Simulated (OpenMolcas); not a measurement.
**BrCl (bromine chloride) at HF/3-21G**

We compute the energy of BrCl (bromine chloride). 

Program for the calculation: OpenMolcas 26.06.

8 further runs of the same task are left out: 8 set aside as unsound or not needed.

## 1. The system as given

BrCl has 2 atoms, charge 0, and is taken as a singlet. As SMILES, `ClBr`. The bond length is the measured one.

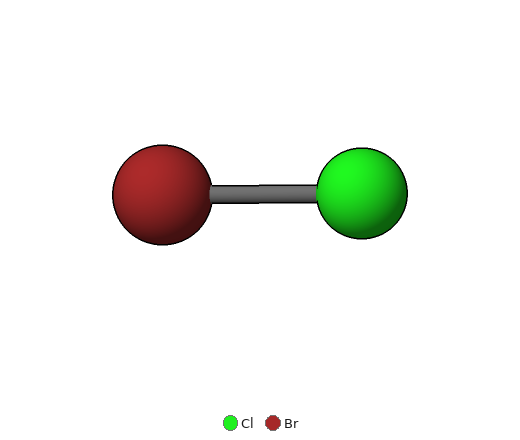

The structure, seen from a chosen angle (chlorine green, bromine red).

## 2. A single-point energy at HF/3-21G

job.inp reads:

```
* BrCl Hartree-Fock

&gateway
  baslib=$CurrDir
  coord
  2
  angstrom
  Cl       0.000000       0.000000       0.000000
  Br       0.000000       0.000000       2.136065
  basis=3-21G
  group=NoSym

&seward

&scf
  thresholds=1e-09 1e-06 1e-06 1e-05
  prorbitals=1 1
```

The basis set 3-21G is read from a file made from the Basis Set Exchange's data (not shown).

Command:

```sh
export MOLCAS_MEM=1860
pymolcas job.inp > job.log
```

**Question.** What will come out? Wanted: total energy; dipole moment; HOMO energy; LUMO energy; HOMO–LUMO gap.

**Answer.** As computed:

Level: HF/3-21G.

```
     quantity           value
 total energy  -3017.30231 Eh
dipole moment          1.14 D
  HOMO energy       -11.58 eV
  LUMO energy         0.29 eV
HOMO–LUMO gap        11.87 eV
```

**Reading.** Experiment gives 0.52 D for the dipole moment (NIST CCCBDB), so the computed value is 0.62 D (119 %) too high.

**Sources of the measured values.**

From NIST CCCBDB, for the gas: dipole moment 0.52 D.

Run time: the OpenMolcas run behind this (2 atoms in its input) took 1.3 s on one thread of Arm Neoverse V2. The host was shared, so the time is rough.
